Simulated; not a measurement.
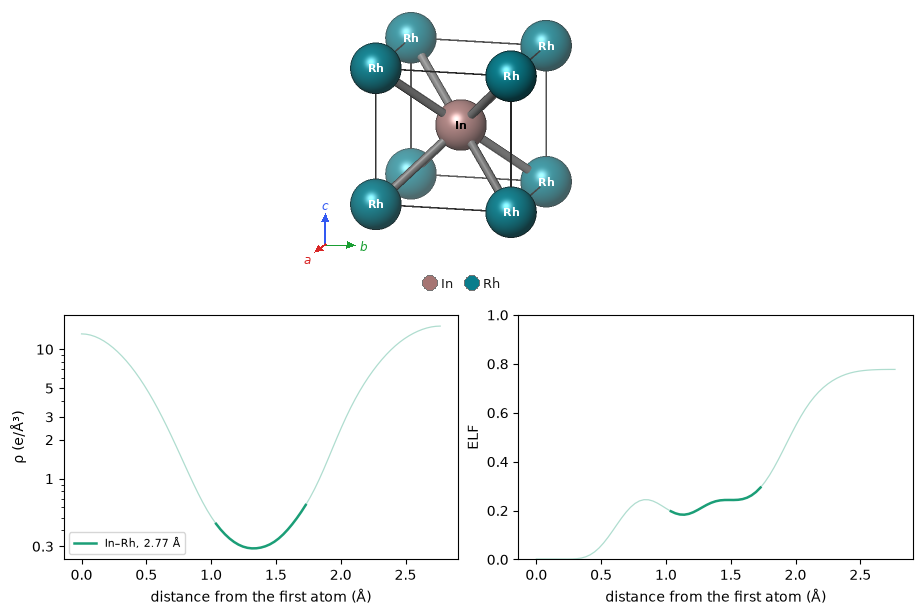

InRh. Valence pseudo-density and electron localisation function along straight lines between neighbouring atoms. Thin, pale parts lie inside the atomic spheres. The structure is drawn too.

Space group Pm-3m.

Level of theory: Kohn-Sham DFT of a periodic cell, PBE0, spin-orbit coupling, built-in PAW.

Core electrons are frozen (PAW), and the valence fields are smoothed inside the atomic spheres.

Input file:

```
crystal:
  lattice:
    - [3.196, 0.0, 0.0]
    - [0.0, 3.196, 0.0]
    - [0.0, 0.0, 3.196]
  atoms:
    - { symbol: In, position: [0.5, 0.5, 0.5] }
    - { symbol: Rh, position: [0.0, 0.0, 0.0] }
hamiltonian:
  xc: pbe0
  pseudopotentials: { kind: paw_fr }
magnetization:
  noncollinear: true
  spin_orbit: true
kpoints:
  mp_grid: { grid: [4, 4, 4] }
scf:
  occupations: { method: fermi_dirac, width: 0.05 }
output:
  forces: true
  stress: true
  eigenvalues: true
  write_density: true
  write_potential: true
  elf: true
  volumetric_format: npy
```

Below, planes, directions and counts refer to the conventional cell (a = 3.20 Å, b = 3.20 Å, c = 3.20 Å, α = 90.00°, β = 90.00°, γ = 90.00°).

### What can be read from the curves?

In–Rh (2.77 Å): ρ is about 0.29 e/Å³ halfway; the ELF is about 0.25 at the midpoint; no shared electron pair shows on this line.

The PBE0 single point with spin-orbit coupling behind this (2 atoms in its input) took 44 s of wall time on one NVIDIA H100 GPU, with 2 threads of AMD EPYC 7R13 (Zen 3). The host was shared, so the time is rough. The program was a development build.
